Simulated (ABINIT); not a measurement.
# BeTe (F-43m): G0W0 with ABINIT, start to end, part 3 of 3

How does a plane-wave GW calculation on BeTe (F-43m) run from the first input to the gap?

ABINIT 10.8.3; PBE and many-body steps on it, plane waves. Known limits of the many-body steps: not at the basis limit; exchange with frozen shells missing; screening head approximate; coarse k mesh.

So far. Step 4 (Empty states on the mesh, 4×4×4 mesh, 66 bands): On this mesh the gap is 1.565 eV. Step 5 (Screening, 4×4×4 mesh, 60 bands, screening to 98 eV): Local fields lower ε∞ by 12 %. On a Γ-centred mesh this coarse the value itself is usually too large, while a short band sum pulls it down.

The database entry behind the starting cell differs from later determinations by our own check (an axis about 1.5 % short against later determinations), so it need not match the best structure at ambient conditions.

## 6. Self-energy, 4×4×4 mesh, 60 bands, screening to 98 eV

The self-energy is evaluated for the states that the input lists, and the levels follow from it, in one-shot runs by the linearised quasiparticle equation.

This step: G0W0 on PBE with spin-orbit coupling, plane waves, norm-conserving pseudopotentials.

The input, run.abi:

```
acell 3*1.0 Angstrom
rprim 
  0.000000000000 2.770000000000 2.770000000000
  2.770000000000 0.000000000000 2.770000000000
  2.770000000000 2.770000000000 -0.000000000000
ntypat 2
znucl 4 52
natom 2
typat 1 2
xred 
  0.000000000000 0.000000000000 0.000000000000
  0.250000000000 0.250000000000 0.250000000000
pp_dirpath "pseudos"
pseudos "Be.upf, Te.upf"
ecut 38
nspinor 2
ngkpt 4 4 4
nshiftk 1
shiftk 0 0 0
kptopt 1
chksymbreak 0
istwfk *1
occopt 1
irdwfk 1
optdriver 4
nband 60
gwcalctyp 0
ecutsigx 38
symsigma 0
nkptgw 2
kptgw 
  0.0000000000 0.0000000000 0.0000000000
  0.5000000000 0.5000000000 0.0000000000
bdgw 
  17 26
  17 24
ecuteps 3.6
irdscr 1
ppmodel 1
indata_prefix "in"
outdata_prefix "out"
tmpdata_prefix "tmp"
```

Launch:

```sh
> OMP_NUM_THREADS=1 mpirun -n 4 abinit run.abi > log
```

Numbers of over 12 decimals in the logs are rounded to 6 here.

Output:

```text
.Version 10.8.3 of ABINIT. v10.8.2 released Aug 2026.

 Symmetries : space group F-4 3 m (#216); Bravais cF (face-center cubic)
[... echo of the input left out ...]
== DATASET  1 ==================================================================
-   mpi_nproc: 4, omp_nthreads: 1 (-1 if OMP is not activated)

--- !DatasetInfo
iteration_state: {dtset: 1, }
dimensions: {natom: 2, nkpt: 8, mband: 60, nsppol: 1, nspinor: 2, nspden: 1, mpw: 3250, }
cutoff_energies: {ecut:  38.0, pawecutdg:  -1.0, }
electrons: {nelect:   2.00000000E+01, charge:   0.00000000E+00, occopt:   1.00000000E+00, tsmear:   1.00000000E-02, }

 SIGMA: Calculation of the GW corrections

 Based on a program developped by R.W. Godby, V. Olevano, G. Onida, and L. Reining.
 Incorporated in ABINIT by V. Olevano, G.-M. Rignanese, and M. Torrent.
.Using double precision arithmetic ; gwpc =  8

[... cell and pseudopotentials left out ...]
--------------------------------------------------------------------------------

 ==== K-mesh for the wavefunctions ====
 Number of points in the irreducible wedge :     8
[... list of points left out ...]
 Together with 24 symmetry operations and time-reversal symmetry
 yields    64 points in the full Brillouin Zone.

 ==== Q-mesh for screening function ====
 Number of points in the irreducible wedge :     8
[... list of points left out ...]
 Together with 24 symmetry operations and time-reversal symmetry
 yields    64 points in the full Brillouin Zone.

 vcoul_init : cutoff-mode = AUXILIARY_FUNCTION
 q-points for optical limit:   1
     1)      0.000010    0.000020    0.000030
 setmesh: FFT mesh size selected  =    45x   45x   45
          total number of points  =        91125

 Number of electrons calculated from density =   20.0000; Expected =   20.0000
 average of density, n =  0.069721
 r_s =    1.5072
 omega_plasma =   25.4705 [eV]

 === KS Band Gaps ===
  >>>> For spin  1
   Minimum direct gap =   3.2650 [eV], located at k-point      :   0.0000  0.0000  0.0000
   Fundamental gap    =   1.5648 [eV], Top of valence bands at :   0.0000  0.0000  0.0000
                                       Bottom of conduction at :   0.5000  0.5000  0.0000
 SIGMA fundamental parameters:
 PLASMON POLE MODEL  1
 number of plane-waves for SigmaX                 3143
 number of plane-waves for SigmaC and W             89
 number of plane-waves for wavefunctions          3143
 number of bands                                    60
 number of independent spin polarizations            1
 number of spinorial components                      2
 number of k-points in IBZ                           8
 number of q-points in IBZ                           8
 number of symmetry operations                      24
 number of k-points in BZ                           64
 number of q-points in BZ                           64
 number of frequencies for dSigma/dE                 9
 frequency step for dSigma/dE [eV]                0.25
 number of omega for Sigma on real axis              0
 max omega for Sigma on real axis  [eV]           0.00
 zcut for avoiding poles [eV]                     0.10

 EPSILON^-1 parameters (SCR file):
 dimension of the eps^-1 matrix on file             89
 dimension of the eps^-1 matrix used                89
 number of plane-waves for wavefunctions          3143
 number of bands                                    60
 number of q-points in IBZ                           8
 number of frequencies                               2
 number of real frequencies                          1
 number of imag frequencies                          1

 matrix elements of self-energy operator (all in [eV])

 Perturbative Calculation

--- !SelfEnergy_ee
iteration_state: {dtset: 1, }
kpoint     : [   0.000,    0.000,    0.000, ]
spin       : 1
KS_gap     :    3.265
QP_gap     :    4.901
Delta_QP_KS:    1.636
data: !SigmaeeData |
     Band     E0 <VxcDFT>   SigX SigC(E0)      Z dSigC/dE  Sig(E)    E-E0       E
       17   4.965 -12.572 -15.212   1.872   0.808  -0.238 -13.193  -0.621   4.344
       18   4.965 -12.572 -15.210   1.875   0.808  -0.238 -13.189  -0.617   4.347
       19   4.965 -12.572 -15.221   1.878   0.808  -0.238 -13.194  -0.623   4.342
       20   4.965 -12.572 -15.218   1.876   0.808  -0.238 -13.194  -0.622   4.343
       21   8.230 -10.444  -5.750  -3.432   0.803  -0.245  -9.431   1.014   9.243
       22   8.230 -10.444  -5.749  -3.432   0.803  -0.245  -9.430   1.014   9.243
       23   8.296 -10.434  -5.786  -3.435   0.803  -0.245  -9.460   0.974   9.270
       24   8.296 -10.434  -5.784  -3.437   0.803  -0.245  -9.460   0.974   9.270
       25   8.296 -10.434  -5.778  -3.441   0.803  -0.245  -9.458   0.976   9.272
       26   8.296 -10.434  -5.794  -3.430   0.803  -0.245  -9.462   0.973   9.268

--- !SelfEnergy_ee
iteration_state: {dtset: 1, }
kpoint     : [   0.500,    0.500,    0.000, ]
spin       : 1
KS_gap     :    4.489
QP_gap     :    5.822
Delta_QP_KS:    1.333
data: !SigmaeeData |
     Band     E0 <VxcDFT>   SigX SigC(E0)      Z dSigC/dE  Sig(E)    E-E0       E
[...]
20   2.040 -11.347 -14.771   2.473   0.790  -0.266 -12.099  -0.752   1.289
       21   6.529  -8.978  -4.985  -3.280   0.816  -0.226  -8.397   0.581   7.111
       22   6.529  -8.978  -4.985  -3.280   0.816  -0.226  -8.397   0.581   7.111
       23   7.287  -9.758  -5.508  -3.289   0.810  -0.234  -8.980   0.779   8.065
       24   7.287  -9.758  -5.507  -3.290   0.810  -0.234  -8.980   0.779   8.065

== END DATASET(S) ==============================================================
================================================================================

 -outvars: echo values of variables after computation  --------
           etotal      0.0000000000E+00
            nband          60
             nkpt           8
          spgroup         216
 [... the other variables as echoed above ...]

 Calculation completed.
```

Run time: 1.9 min. Hardware: 4 MPI ranks of Arm Neoverse N1, shared host; peak memory 1.2 GiB.

This step gave:

* G0W0 gap on the points computed: 2.764 eV
* starting gap on the mesh: 1.565 eV
* k of the valence top: 0, 0, 0
* k of the conduction bottom: 0.5, 0.5, 0
* Z at the valence top: 0.808
* Z at the conduction bottom: 0.816
* least direct G0W0 gap on the computed points: 4.896 eV

The gap on the mesh goes from 1.56 eV to 2.76 eV, a correction of +1.20 eV.

Limits: finite bands, cutoff and mesh; exchange with frozen shells missing; screening head approximate; coarse k mesh. v1 is the top filled band, c1 the lowest empty one. Levels before and after the correction, in eV, zero at the valence-band top of each column:

|  | conduction bottom | valence top |
| --- | --- | --- |
| Kohn-Sham | 1.56 | 0.00 |
| G0W0 | 2.76 | 0.00 |

|  | level | energy (eV) |
| --- | --- | --- |
| Kohn-Sham | Γ v3 | 0.000 |
| Kohn-Sham | Γ v2-v1 | 0.000 |
| Kohn-Sham | Γ c1-c2 | 3.265 |
| Kohn-Sham | Γ c3 | 3.331 |
| Kohn-Sham | (0.5 0.5 0) v3 | -3.324 |
| Kohn-Sham | (0.5 0.5 0) v2-v1 | -2.924 |
| Kohn-Sham | (0.5 0.5 0) c1-c2 | 1.565 |
| Kohn-Sham | (0.5 0.5 0) c3 | 2.322 |
| G0W0 | Γ v3 | 0.000 |
| G0W0 | Γ v2-v1 | -0.005 |
| G0W0 | Γ c1-c2 | 4.896 |
| G0W0 | Γ c3 | 4.923 |
| G0W0 | (0.5 0.5 0) v3 | -3.463 |
| G0W0 | (0.5 0.5 0) v2-v1 | -3.058 |
| G0W0 | (0.5 0.5 0) c1-c2 | 2.764 |
| G0W0 | (0.5 0.5 0) c3 | 3.718 |

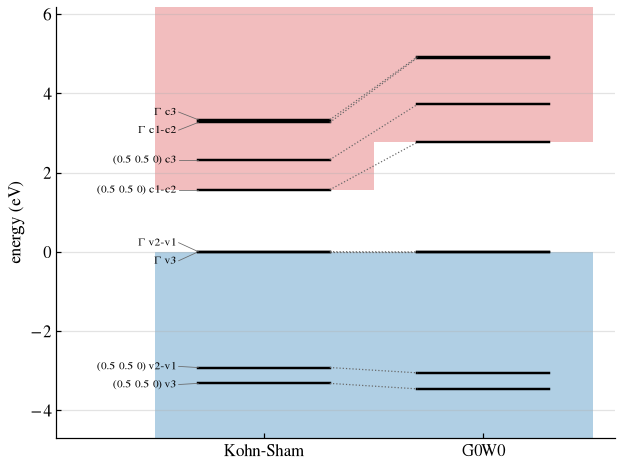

Levels before and after the correction. Shaded: valence and conduction bands.

## 7. Where the time went

Times are wall times on 4 MPI ranks of Arm Neoverse N1, shared host, good to a factor of about two.

| step | time | share | memory (GiB) |
| --- | --- | --- | --- |
| ground state | 72 s | 19 % | 0.39 |
| bands along the symmetry lines | 61 s | 16 % | 0.36 |
| empty states on the mesh | 47 s | 12 % | 0.33 |
| screening | 83 s | 22 % | 0.95 |
| self-energy | 1.9 min | 30 % | 1.2 |

## 8. Outcome

```
PBE gap              : 1.56 eV, indirect
G0W0 gap on the mesh : 2.76 eV
GW settings          : 4×4×4 mesh, 60 bands, screening to 98 eV, Godby-Needs plasmon pole
known limits         : not at the basis limit; exchange with frozen shells missing; screening head approximate; coarse k mesh
```

**Reading.** G0W0 moves the gap on the mesh from 1.56 eV to 2.76 eV (+1.20 eV), with Z of 0.81 and 0.82 at the edges. Local fields lower the RPA ε∞ on this mesh from 8.92 to 7.88; a Γ-centred mesh this coarse tends to raise both, most where the direct gap is narrow, while a short band sum lowers them. Only 2 of the mesh's irreducible points were corrected, so a valley elsewhere could overtake. Bands and cutoff are finite, so the gap is not at the basis limit. The miss can reach some tenths of an eV and take either sign; the mesh is an error of its own. In the G0W0 run levels were corrected at 2 k points alone, so a gap called «on the mesh» is the least over those, and an edge elsewhere would be missed. The 4×4×4 mesh is coarse for this cell, which bears on the long-range parts of exchange and screening. The norm-conserving file of at least one element keeps a d shell over frozen s and p shells of the same row. Exchange with those shells is missing from the self-energy, an error of 0.3 to 0.9 eV in cases checked, whose sign depends on which edge lies on those atoms. The long-wavelength limit of the screening leaves out the non-local commutator, which shifts ε∞.

[Paths, hosts, dates, memory and timing lines, banners, echoed tables and standing remarks are left out of the program output.]

[Logs are printed without paths, hosts, clocks, repeated set-up lines and the standing remarks that a program may print on its own settings, such as how far it seeks lower states.]

[Runs of the session that timed out or met a known fault of the program may be left out.]

[Hosts, paths, dates, database ids (printed as entryN), source tags and the programs' standing remarks are cut or masked in the printed files.]

[G0W0 gaps are taken among the corrected bands and points alone; a level outside them can change the order at an edge.]

[Where the unnamed code stands beside ABINIT at settings called matched, ABINIT's density can come from a denser mesh and the files from another edition; pairs whose starting gaps differed by over 0.03 eV were left out, so agreement reads better than it is.]
